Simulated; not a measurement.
**Geometry relaxation, with input and output: CaMoO₄ (part 1 of 2)**

CaMoO₄ (I4₁/a, 12 atoms in the cell), computed with DFT PBEsol, scalar-relativistic, plane waves, PAW, no spin polarisation.

The structure derives from an entry of the Crystallography Open Database.

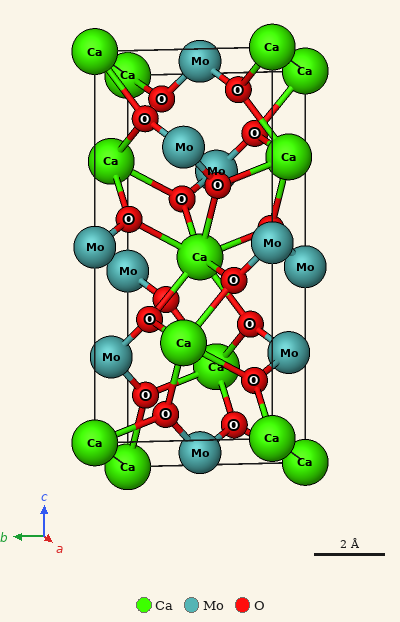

*The starting structure (ball-and-stick view of the cell 2 times as large as that of the calculation, set on its symmetry axes, seen at an oblique angle). An atom can appear more than once, as a periodic image.*

Near neighbours in the periodic cell (some may lie outside the picture): Ca has 8 O at 2.44 to 2.47 Å; Mo has 4 O at 1.77 Å; O has 2 Ca at 2.44 to 2.47 Å and 1 Mo at 1.77 Å.

The input:
```yaml
crystal:
  lattice:
    - [-2.6118, 2.6118, 5.71425]
    - [2.6118, -2.6118, 5.71425]
    - [2.6118, 2.6118, -5.71425]
  atoms:
    - { symbol: Ca, position: [0.75, 0.25, 0.5] }
    - { symbol: Ca, position: [0.0, 0.0, 0.0] }
    - { symbol: Mo, position: [0.25, 0.75, 0.5] }
    - { symbol: Mo, position: [0.5, 0.5, 0.0] }
    - { symbol: O, position: [0.57776, 0.98246, 0.89142] }
    - { symbol: O, position: [0.73246, 0.34104, 0.9047] }
    - { symbol: O, position: [0.09104, 0.68634, 0.10858] }
    - { symbol: O, position: [0.43634, 0.82776, 0.0953] }
    - { symbol: O, position: [0.17224, 0.26754, 0.60858] }
    - { symbol: O, position: [0.01754, 0.90896, 0.5953] }
    - { symbol: O, position: [0.65896, 0.56366, 0.39142] }
    - { symbol: O, position: [0.31366, 0.42224, 0.4047] }
basis:
  ecutwfc: 420
kpoints:
  mp_grid: { grid: [6, 6, 6] }
hamiltonian:
  xc: pbesol
scf:
  occupations: { method: gaussian, width: 0.1 }
output:
  forces: true
  stress: true
  eigenvalues: true
relax:
  adjacent_minimum: "off"
  f_tol: 0.05
  max_steps: 60
  cell: { stress_tol: 0.3, p_target: 13.9 }
```

Command:
```bash
dft run input.yaml --threads 8 --pin off --max-ram 22528MiB --backend cpu --events-out ev --progress --plain --runs-dir out
```

The program's output:
```
Engine: dft, x86_64-unknown-linux-gnu
Pseudopotentials: kind: paw
Pseudopotential: Ca, paw, valence charge 10, recommended cutoff 420 eV (normal), Ca.paw
Pseudopotential: Mo, paw, valence charge 14, recommended cutoff 420 eV (normal), Mo.paw
Pseudopotential: O, paw, valence charge 6, recommended cutoff 420 eV (normal), O.paw
Functional definition: PBEsol
  exchange = pbesol_x
  correlation = pbesol_c
Crystal: 12 atoms, lattice volume = 155.919 Å³
Basis set: ecut = 420 eV, 3067 PW (Γ), exchange–correlation on 96×96×96 points (8 copies of the dense FFT grid, shifted against one another)
Bands: 60, of which v1, the nominal top of the filled ones, is band 48 counted from 1 (47 counted from 0)
Symmetry: 8 space group operations
Space group: I41/a (ITA 88), of the structure as read, at distance tolerance 5.4e-5 Å
k-points: 36 of 216
Non-local potential: Ca, projectors of the file, l = 0: 3, l = 1: 2, l = 2: 2
Non-local potential: Mo, projectors of the file, l = 0: 3, l = 1: 2, l = 2: 2, l = 3: 1
Non-local potential: O, projectors of the file, l = 0: 2, l = 1: 2, l = 2: 1
PAW form: soft (Blöchl's): semilocal exchange-correlation on the pseudo side does not see the compensation charge
PAW frozen core: Ca, regenerated for the run's functional, and the local potential with it (the file was generated under x = pbe(κ = 0.804, μ = 0.2195149727645171), c = pbe(β = 0.06672455060314922))
PAW frozen core: Mo, regenerated for the run's functional, and the local potential with it (the file was generated under x = pbe(κ = 0.804, μ = 0.2195149727645171), c = pbe(β = 0.06672455060314922))
PAW frozen core: O, regenerated for the run's functional, and the local potential with it (the file was generated under x = pbe(κ = 0.804, μ = 0.2195149727645171), c = pbe(β = 0.06672455060314922))
PAW one-centre angular grid: Ca, 110 points (default); XC on 64 Gauss nodes
PAW one-centre angular grid: Mo, 590 points (default); XC on 64 Gauss nodes
PAW one-centre angular grid: O, 110 points (default); XC on 64 Gauss nodes
Initial density: superposition of atomic densities (neutral atoms: chi_scale 0, normalization atom), corrected by the library's trained network
Initial wavefunctions: pseudopotential atomic-orbital guess
Functional: x = pbesol(κ = 0.804, μ = 0.12345679012345678), c = pbesol(β = 0.046)
SCF iter   1: F=—  HF=-17879.832896 eV  |F-HF|=—  |Δ(HF+E_count)|=         —  Δρ=1.55e-2  dr2=3.21e-1  ethr=1.77e-3  ⟨swp⟩=9.3  Hψ=9607  notcnv=0
preconditioner: auto → Resta (q_TF=auto, 2.516 Å⁻¹)  ε∞=4.8  [insulator: Δε(μ)=3.299 eV  Ē_g=13.287 eV  σ=0.100 eV  W_gap=1.00  n_scr=36 (ndim 8)  ℏωp=25.9 eV  f_vac=0.040  D(μ)=0.00/eV (n_scr^D=0)  ε∞_Penn≈4.8]
SCF iter   2: F=—  HF=-17879.775447 eV  |F-HF|=—  |Δ(HF+E_count)|=   5.74e-2  Δρ=6.28e-3  dr2=7.85e-2  ethr=3.35e-4  ⟨swp⟩=2.0  Hψ=3723  notcnv=0  defer=288
SCF iter   3: F=—  HF=-17879.762090 eV  |F-HF|=—  |Δ(HF+E_count)|=   1.34e-2  Δρ=1.71e-3  dr2=4.30e-3  ethr=8.17e-5  ⟨swp⟩=2.1  Hψ=2481  notcnv=0  defer=288
SCF iter   4: F=—  HF=-17879.761521 eV  |F-HF|=—  |Δ(HF+E_count)|=   5.69e-4  Δρ=4.88e-4  dr2=2.81e-4  ethr=4.48e-6  ⟨swp⟩=2.0  Hψ=2736  notcnv=0  defer=288
SCF iter   5: F=—  HF=-17879.761632 eV  |F-HF|=—  |Δ(HF+E_count)|=   1.11e-4  Δρ=6.96e-5  dr2=6.99e-6  ethr=2.93e-7  ⟨swp⟩=2.9  Hψ=3753  notcnv=0  defer=288
SCF iter   6: F=—  HF=-17879.761568 eV  |F-HF|=—  |Δ(HF+E_count)|=   6.39e-5  Δρ=1.97e-5  dr2=6.99e-7  ethr=7.28e-9  ⟨swp⟩=2.0  Hψ=2734  notcnv=0  defer=288
SCF iter   7: F=-17879.761570 eV  HF=-17879.761569 eV  |F-HF|=4.75e-8  |Δ(HF+E_count)|=   1.24e-6  Δρ=4.35e-6  dr2=3.61e-8  ethr=1.04e-10  ⟨swp⟩=10.1  Hψ=9907  notcnv=0
SCF 1 converged in 7 iterations: F = -17879.761570 eV  dr2 = 3.61e-8
  greatest PAW one-centre occupation: 0.999 electrons in one spin orbital (limit 2), on the Mo atom at site 3 (counted from 0), in its partial waves of l = 0
relax step   1: F+E_penalty+E_count = -17879.76156954 eV  Δ(F+E_penalty+E_count) = +0.000e0 eV  max|allowed force component| = 1.690e-1 eV/Å  Δτ_max = 0.0000 Å  P = -0.273 GPa  Ω = 155.919 Å³  (7 SCF iters, dr2 threshold 1.00e-7 eV, accepted)
Crystal: 12 atoms, lattice volume = 134.304 Å³
Basis set: ecut = 420 eV, 2599 PW (Γ), exchange–correlation on 96×96×96 points (8 copies of the dense FFT grid, shifted against one another)
Initial density: handed on by an earlier stage of this run
Initial wavefunctions: those handed on with the density
iter 1 solved again at ethr=2.54e-3 eV; its pass at ethr=3.10e-3 eV (dr2=2.44e0 eV) is discarded
SCF iter   1: F=—  HF=-17879.504394 eV  |F-HF|=—  |Δ(HF+E_count)|=         —  Δρ=3.08e-2  dr2=2.44e0  ethr=2.54e-3  ⟨swp⟩=1.0  Hψ=11820  notcnv=0
preconditioner: auto → Resta (q_TF=auto, 2.580 Å⁻¹)  ε∞=5.0  [insulator: Δε(μ)=3.861 eV  Ē_g=13.970 eV  σ=0.100 eV  W_gap=1.00  n_scr=36 (ndim 8)  ℏωp=27.9 eV  f_vac=0.006  D(μ)=0.00/eV (n_scr^D=0)  ε∞_Penn≈5.0]
SCF iter   2: F=—  HF=-17879.134895 eV  |F-HF|=—  |Δ(HF+E_count)|=   3.69e-1  Δρ=1.48e-2  dr2=6.98e-1  ethr=2.54e-3  ⟨swp⟩=2.1  Hψ=2666  notcnv=0  defer=1
SCF iter   3: F=—  HF=-17878.978846 eV  |F-HF|=—  |Δ(HF+E_count)|=   1.56e-1  Δρ=2.26e-3  dr2=8.19e-3  ethr=7.27e-4  ⟨swp⟩=3.3  Hψ=3329  notcnv=0  defer=12
SCF iter   4: F=—  HF=-17878.977263 eV  |F-HF|=—  |Δ(HF+E_count)|=   1.58e-3  Δρ=6.94e-4  dr2=7.61e-4  ethr=8.53e-6  ⟨swp⟩=2.5  Hψ=3604  notcnv=0  defer=12
SCF iter   5: F=—  HF=-17878.977229 eV  |F-HF|=—  |Δ(HF+E_count)|=   3.46e-5  Δρ=1.93e-4  dr2=5.82e-5  ethr=7.93e-7  ⟨swp⟩=2.0  Hψ=3138  notcnv=0  defer=19
SCF iter   6: F=—  HF=-17878.977253 eV  |F-HF|=—  |Δ(HF+E_count)|=   2.37e-5  Δρ=3.96e-5  dr2=2.76e-6  ethr=6.07e-8  ⟨swp⟩=2.0  Hψ=3151  notcnv=0  defer=19
SCF iter   7: F=-17878.977255 eV  HF=-17878.977255 eV  |F-HF|=1.08e-7  |Δ(HF+E_count)|=   2.18e-6  Δρ=8.71e-6  dr2=1.14e-7  ethr=1.25e-9  ⟨swp⟩=8.7  Hψ=9342  notcnv=0
SCF 2 converged in 7 iterations: F = -17878.977255 eV  dr2 = 1.14e-7
relax step   2: F+E_penalty+E_count = -17878.97725491 eV  Δ(F+E_penalty+E_count) = +7.843e-1 eV  max|allowed force component| = 2.297e-1 eV/Å  Δτ_max = 0.0789 Å  P = +17.728 GPa  Ω = 134.304 Å³  energy of the carried Pulay correction = +9.390e-2 eV  (7 SCF iters, dr2 threshold 1.20e-6 eV, accepted)
Crystal: 12 atoms, lattice volume = 136.354 Å³
Basis set: ecut = 420 eV, 2647 PW (Γ), exchange–correlation on 96×96×96 points (8 copies of the dense FFT grid, shifted against one another)
iter 1 solved again at ethr=3.23e-5 eV; its pass at ethr=3.10e-3 eV (dr2=3.10e-2 eV) is discarded
SCF iter   1: F=—  HF=-17879.243982 eV  |F-HF|=—  |Δ(HF+E_count)|=         —  Δρ=5.07e-3  dr2=3.11e-2  ethr=3.23e-5  ⟨swp⟩=1.1  Hψ=11099  notcnv=0
preconditioner: auto → Resta (q_TF=auto, 2.573 Å⁻¹)  ε∞=5.2  [insulator: Δε(μ)=3.348 eV  Ē_g=13.580 eV  σ=0.100 eV  W_gap=1.00  n_scr=36 (ndim 8)  ℏωp=27.7 eV  f_vac=0.026  D(μ)=0.00/eV (n_scr^D=0)  ε∞_Penn≈5.2]
SCF iter   2: F=—  HF=-17879.238889 eV  |F-HF|=—  |Δ(HF+E_count)|=   5.09e-3  Δρ=2.94e-3  dr2=1.03e-2  ethr=3.23e-5  ⟨swp⟩=1.0  Hψ=2160  notcnv=0
SCF iter   3: F=—  HF=-17879.237718 eV  |F-HF|=—  |Δ(HF+E_count)|=   1.17e-3  Δρ=2.17e-3  dr2=7.70e-3  ethr=1.07e-5  ⟨swp⟩=2.0  Hψ=3061  notcnv=0
SCF iter   4: F=—  HF=-17879.236357 eV  |F-HF|=—  |Δ(HF+E_count)|=   1.36e-3  Δρ=3.11e-4  dr2=8.54e-5  ethr=8.02e-6  ⟨swp⟩=2.9  Hψ=3313  notcnv=0
SCF iter   5: F=—  HF=-17879.236318 eV  |F-HF|=—  |Δ(HF+E_count)|=   3.96e-5  Δρ=5.72e-5  dr2=3.25e-6  ethr=8.90e-8  ⟨swp⟩=2.1  Hψ=3563  notcnv=0
SCF iter   6: F=-17879.236320 eV  HF=-17879.236320 eV  |F-HF|=1.15e-7  |Δ(HF+E_count)|=   2.49e-6  Δρ=1.24e-5  dr2=2.04e-7  ethr=1.25e-9  ⟨swp⟩=7.6  Hψ=9075  notcnv=0
SCF 3 converged in 6 iterations: F = -17879.236320 eV  dr2 = 2.04e-7
relax step   3: F+E_penalty+E_count = -17879.23632042 eV  Δ(F+E_penalty+E_count) = -2.591e-1 eV  max|allowed force component| = 1.027e-1 eV/Å  Δτ_max = 0.0615 Å  P = +13.924 GPa  Ω = 136.354 Å³  energy of the carried Pulay correction = +8.439e-2 eV  (6 SCF iters, dr2 threshold 1.20e-6 eV, accepted)
Crystal: 12 atoms, lattice volume = 135.554 Å³
Basis set: ecut = 420 eV, 2629 PW (Γ), exchange–correlation on 96×96×96 points (8 copies of the dense FFT grid, shifted against one another)
iter 1 solved again at ethr=1.42e-5 eV; its pass at ethr=3.10e-3 eV (dr2=1.36e-2 eV) is discarded
SCF iter   1: F=—  HF=-17879.179152 eV  |F-HF|=—  |Δ(HF+E_count)|=         —  Δρ=2.40e-3  dr2=1.37e-2  ethr=1.42e-5  ⟨swp⟩=2.0  Hψ=9387  notcnv=0
preconditioner: auto → Resta (q_TF=auto, 2.576 Å⁻¹)  ε∞=5.2  [insulator: Δε(μ)=3.334 eV  Ē_g=13.581 eV  σ=0.100 eV  W_gap=1.00  n_scr=36 (ndim 8)  ℏωp=27.8 eV  f_vac=0.023  D(μ)=0.00/eV (n_scr^D=0)  ε∞_Penn≈5.2]
SCF iter   2: F=—  HF=-17879.177004 eV  |F-HF|=—  |Δ(HF+E_count)|=   2.15e-3  Δρ=1.44e-3  dr2=2.07e-3  ethr=1.42e-5  ⟨swp⟩=2.7  Hψ=3471  notcnv=0
SCF iter   3: F=—  HF=-17879.176619 eV  |F-HF|=—  |Δ(HF+E_count)|=   3.85e-4  Δρ=6.19e-4  dr2=5.61e-4  ethr=2.16e-6  ⟨swp⟩=2.0  Hψ=3029  notcnv=0
SCF iter   4: F=—  HF=-17879.176467 eV  |F-HF|=—  |Δ(HF+E_count)|=   1.53e-4  Δρ=2.93e-4  dr2=1.32e-4  ethr=5.85e-7  ⟨swp⟩=1.0  Hψ=2160  notcnv=0
SCF iter   5: F=—  HF=-17879.176444 eV  |F-HF|=—  |Δ(HF+E_count)|=   2.32e-5  Δρ=6.40e-5  dr2=6.92e-6  ethr=1.37e-7  ⟨swp⟩=2.6  Hψ=3223  notcnv=0
SCF iter   6: F=-17879.176444 eV  HF=-17879.176444 eV  |F-HF|=3.21e-8  |Δ(HF+E_count)|=   8.59e-8  Δρ=8.88e-6  dr2=1.68e-7  ethr=6.87e-10  ⟨swp⟩=5.1  Hψ=9334  notcnv=0
SCF 4 converged in 6 iterations: F = -17879.176444 eV  dr2 = 1.68e-7
relax step   4: F+E_penalty+E_count = -17879.17644372 eV  Δ(F+E_penalty+E_count) = +5.988e-2 eV  max|allowed force component| = 1.912e-2 eV/Å  Δτ_max = 0.0175 Å  P = +13.682 GPa  Ω = 135.554 Å³  energy of the carried Pulay correction = +8.809e-2 eV  (6 SCF iters, dr2 threshold 6.60e-7 eV, accepted)
Basis set: ecut = 420 eV, 2629 PW (Γ), exchange–correlation on 90×90×90 points (8 copies of the dense FFT grid, shifted against one another)
Initial wavefunctions: pseudopotential atomic-orbital guess (no wavefunctions were taken with the density)
iter 1 solved again at ethr=1.82e-7 eV; its pass at ethr=3.10e-3 eV (dr2=1.74e-4 eV) is discarded
SCF iter   1: F=—  HF=-17879.134358 eV  |F-HF|=—  |Δ(HF+E_count)|=         —  Δρ=8.13e-4  dr2=1.22e-4  ethr=1.82e-7  ⟨swp⟩=3.0  Hψ=14673  notcnv=0
preconditioner: auto → Resta (q_TF=auto, 2.576 Å⁻¹)  ε∞=5.2  [insulator: Δε(μ)=3.301 eV  Ē_g=13.557 eV  σ=0.100 eV  W_gap=1.00  n_scr=36 (ndim 8)  ℏωp=27.8 eV  f_vac=0.024  D(μ)=0.00/eV (n_scr^D=0)  ε∞_Penn≈5.2]
SCF iter   2: F=—  HF=-17879.134460 eV  |F-HF|=—  |Δ(HF+E_count)|=   1.03e-4  Δρ=4.01e-4  dr2=4.61e-5  ethr=1.27e-7  ⟨swp⟩=2.0  Hψ=3304  notcnv=0
SCF iter   3: F=—  HF=-17879.134496 eV  |F-HF|=—  |Δ(HF+E_count)|=   3.55e-5  Δρ=1.75e-4  dr2=9.30e-6  ethr=4.80e-8  ⟨swp⟩=2.2  Hψ=3126  notcnv=0
SCF iter   4: F=—  HF=-17879.134499 eV  |F-HF|=—  |Δ(HF+E_count)|=   3.36e-6  Δρ=2.02e-5  dr2=1.42e-7  ethr=9.69e-9  ⟨swp⟩=2.9  Hψ=3991  notcnv=0
SCF iter   5: F=—  HF=-17879.134570 eV  |F-HF|=—  |Δ(HF+E_count)|=   7.14e-5  Δρ=2.33e-6  dr2=7.71e-9  ethr=1.48e-10  ⟨swp⟩=2.0  Hψ=3054  notcnv=0
SCF iter   6: F=-17879.134570 eV  HF=-17879.134570 eV  |F-HF|=5.31e-10  |Δ(HF+E_count)|=   4.30e-9  Δρ=5.60e-7  dr2=6.08e-10  ethr=4.50e-12  ⟨swp⟩=5.7  Hψ=7641  notcnv=0
SCF 5 converged in 6 iterations: F = -17879.134570 eV  dr2 = 6.08e-10
relax step   5: F+E_penalty+E_count = -17879.13457050 eV  Δ(F+E_penalty+E_count) = +4.187e-2 eV  max|allowed force component| = 2.009e-2 eV/Å  Δτ_max = 0.0000 Å  P = +13.059 GPa  Ω = 135.554 Å³  stress off target by 8.61e-1 GPa  SCF on the basis re-selected at this cell (its energy is not comparable with the rows above)  (6 SCF iters)
basis re-selected at this cell: Δ(F+E_penalty+E_count) = +4.187e-2 eV, ΔP = -0.623 GPa vs the last step (what re-selecting the basis moved, of the pressure what is left beyond the Pulay correction that the steps carried, after the strain that the cell walked since its last selection, with what the two solves' SCF thresholds leave and, on support functions, any second-order correction that the steps lacked; it is no measure of the basis error at this ecutwfc). The dense FFT grid was sized anew with the basis: this SCF ran on 45×45×45 points, the steps before it on 48×48×48, so part of this shift can come from that change (see relax.cell in the input reference). This SCF's stress stands 8.61e-1 GPa from its target on what of the cell is left free (relax.cell.stress_tol is 3.00e-1 GPa) and its largest allowed force component is 2.01e-2 eV/Å (relax.f_tol is 5.00e-2 eV/Å): not within both, so this SCF does not close the relaxation
Crystal: 12 atoms, lattice volume = 134.783 Å³
Basis set: ecut = 420 eV, 2597 PW (Γ), exchange–correlation on 90×90×90 points (8 copies of the dense FFT grid, shifted against one another)
iter 1 solved again at ethr=5.00e-6 eV; its pass at ethr=3.10e-3 eV (dr2=4.80e-3 eV) is discarded
SCF iter   1: F=—  HF=-17879.073366 eV  |F-HF|=—  |Δ(HF+E_count)|=         —  Δρ=1.50e-3  dr2=4.54e-3  ethr=5.00e-6  ⟨swp⟩=2.9  Hψ=9434  notcnv=0
preconditioner: auto → Resta (q_TF=auto, 2.578 Å⁻¹)  ε∞=5.2  [insulator: Δε(μ)=3.327 eV  Ē_g=13.596 eV  σ=0.100 eV  W_gap=1.00  n_scr=36 (ndim 8)  ℏωp=27.9 eV  f_vac=0.024  D(μ)=0.00/eV (n_scr^D=0)  ε∞_Penn≈5.2]
SCF iter   2: F=—  HF=-17879.072672 eV  |F-HF|=—  |Δ(HF+E_count)|=   6.94e-4  Δρ=8.01e-4  dr2=7.85e-4  ethr=4.73e-6  ⟨swp⟩=2.2  Hψ=3046  notcnv=0
SCF iter   3: F=—  HF=-17879.072592 eV  |F-HF|=—  |Δ(HF+E_count)|=   8.02e-5  Δρ=2.79e-4  dr2=1.52e-4  ethr=8.18e-7  ⟨swp⟩=2.2  Hψ=3228  notcnv=0
SCF iter   4: F=—  HF=-17879.072552 eV  |F-HF|=—  |Δ(HF+E_count)|=   3.99e-5  Δρ=5.98e-5  dr2=7.84e-6  ethr=1.58e-7  ⟨swp⟩=2.9  Hψ=4166  notcnv=0
SCF iter   5: F=-17879.072552 eV  HF=-17879.072552 eV  |F-HF|=1.74e-7  |Δ(HF+E_count)|=   3.86e-7  Δρ=1.60e-5  dr2=4.29e-7  ethr=1.25e-9  ⟨swp⟩=7.3  Hψ=9112  notcnv=0
SCF 6 converged in 5 iterations: F = -17879.072552 eV  dr2 = 4.29e-7
relax step   6: F+E_penalty+E_count = -17879.07255207 eV  Δ(F+E_penalty+E_count) = +6.202e-2 eV  max|allowed force component| = 2.473e-2 eV/Å  Δτ_max = 0.0043 Å  P = +14.152 GPa  Ω = 134.783 Å³  energy of the carried Pulay correction = +3.538e-3 eV  (5 SCF iters, dr2 threshold 1.20e-6 eV, accepted)
Crystal: 12 atoms, lattice volume = 134.913 Å³
iter 1 solved again at ethr=1.71e-7 eV; its pass at ethr=3.10e-3 eV (dr2=1.64e-4 eV) is discarded
SCF iter   1: F=—  HF=-17879.083415 eV  |F-HF|=—  |Δ(HF+E_count)|=         —  Δρ=3.40e-4  dr2=1.52e-4  ethr=1.71e-7  ⟨swp⟩=2.1  Hψ=9099  notcnv=0
preconditioner: auto → Resta (q_TF=auto, 2.578 Å⁻¹)  ε∞=5.2  [insulator: Δε(μ)=3.302 eV  Ē_g=13.572 eV  σ=0.100 eV  W_gap=1.00  n_scr=36 (ndim 8)  ℏωp=27.9 eV  f_vac=0.024  D(μ)=0.00/eV (n_scr^D=0)  ε∞_Penn≈5.2]
SCF iter   2: F=—  HF=-17879.083391 eV  |F-HF|=—  |Δ(HF+E_count)|=   2.38e-5  Δρ=1.67e-4  dr2=3.16e-5  ethr=1.58e-7  ⟨swp⟩=2.0  Hψ=3183  notcnv=0
SCF iter   3: F=—  HF=-17879.083386 eV  |F-HF|=—  |Δ(HF+E_count)|=   4.60e-6  Δρ=7.79e-5  dr2=5.10e-6  ethr=3.30e-8  ⟨swp⟩=2.3  Hψ=3308  notcnv=0
SCF iter   4: F=-17879.083386 eV  HF=-17879.083386 eV  |F-HF|=2.31e-9  |Δ(HF+E_count)|=   4.94e-7  Δρ=1.08e-5  dr2=1.64e-7  ethr=2.42e-10  ⟨swp⟩=3.0  Hψ=8787  notcnv=0
SCF 7 converged in 4 iterations: F = -17879.083386 eV  dr2 = 1.64e-7
relax step   7: F+E_penalty+E_count = -17879.08338577 eV  Δ(F+E_penalty+E_count) = -1.083e-2 eV  max|allowed force component| = 2.828e-3 eV/Å  Δτ_max = 0.0020 Å  P = +13.900 GPa  Ω = 134.913 Å³  energy of the carried Pulay correction = +2.947e-3 eV  (4 SCF iters, dr2 threshold 2.32e-7 eV, accepted)
iter 1 solved again at ethr=5.31e-8 eV; its pass at ethr=3.10e-3 eV (dr2=5.10e-5 eV) is discarded
SCF iter   1: F=—  HF=-17879.080345 eV  |F-HF|=—  |Δ(HF+E_count)|=         —  Δρ=4.86e-5  dr2=6.71e-7  ethr=5.31e-8  ⟨swp⟩=3.2  Hψ=15054  notcnv=0
preconditioner: auto → Resta (q_TF=auto, 2.578 Å⁻¹)  ε∞=5.2  [insulator: Δε(μ)=3.305 eV  Ē_g=13.574 eV  σ=0.100 eV  W_gap=1.00  n_scr=36 (ndim 8)  ℏωp=27.9 eV  f_vac=0.024  D(μ)=0.00/eV (n_scr^D=0)  ε∞_Penn≈5.2]
SCF iter   2: F=—  HF=-17879.080327 eV  |F-HF|=—  |Δ(HF+E_count)|=   1.80e-5  Δρ=2.36e-5  dr2=2.38e-7  ethr=6.98e-10  ⟨swp⟩=2.0  Hψ=3322  notcnv=0
SCF iter   3: F=—  HF=-17879.080327 eV  |F-HF|=—  |Δ(HF+E_count)|=   1.08e-7  Δρ=1.14e-5  dr2=5.91e-8  ethr=2.47e-10  ⟨swp⟩=2.1  Hψ=3016  notcnv=0
SCF iter   4: F=-17879.080327 eV  HF=-17879.080327 eV  |F-HF|=1.80e-9  |Δ(HF+E_count)|=   3.40e-8  Δρ=1.63e-6  dr2=4.09e-9  ethr=4.50e-12  ⟨swp⟩=4.7  Hψ=8722  notcnv=0
SCF 8 converged in 4 iterations: F = -17879.080327 eV  dr2 = 4.09e-9
relax step   8: F+E_penalty+E_count = -17879.08032667 eV  Δ(F+E_penalty+E_count) = +3.059e-3 eV  max|allowed force component| = 2.903e-3 eV/Å  Δτ_max = 0.0000 Å  P = +13.874 GPa  Ω = 134.913 Å³  stress off target by 3.24e-2 GPa  SCF on the basis re-selected at this cell (its energy is not comparable with the rows above)  (4 SCF iters)
```

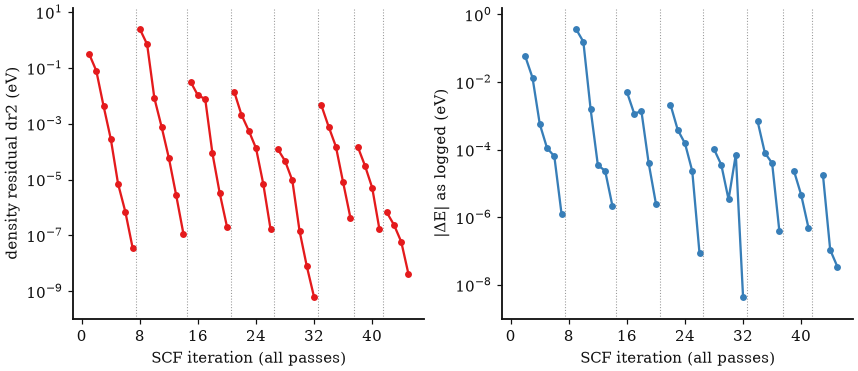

*Convergence of the self-consistent field: density residual dr2 and size of the energy change against the SCF iteration. The dotted lines part the SCF passes of the relaxation: geometry steps, rejected trials and re-solves on a re-selected basis.*

The 8 passes take 4 to 7 iterations each, 45 in all.

Run time: a run of the PBEsol cell relaxation behind this (12 atoms in its input) took 19 s of wall time on 8 threads of Intel Xeon Platinum 8375C (Ice Lake), with a peak memory of 0.96 GiB. The host was shared, so the time is rough. The program was a development build.
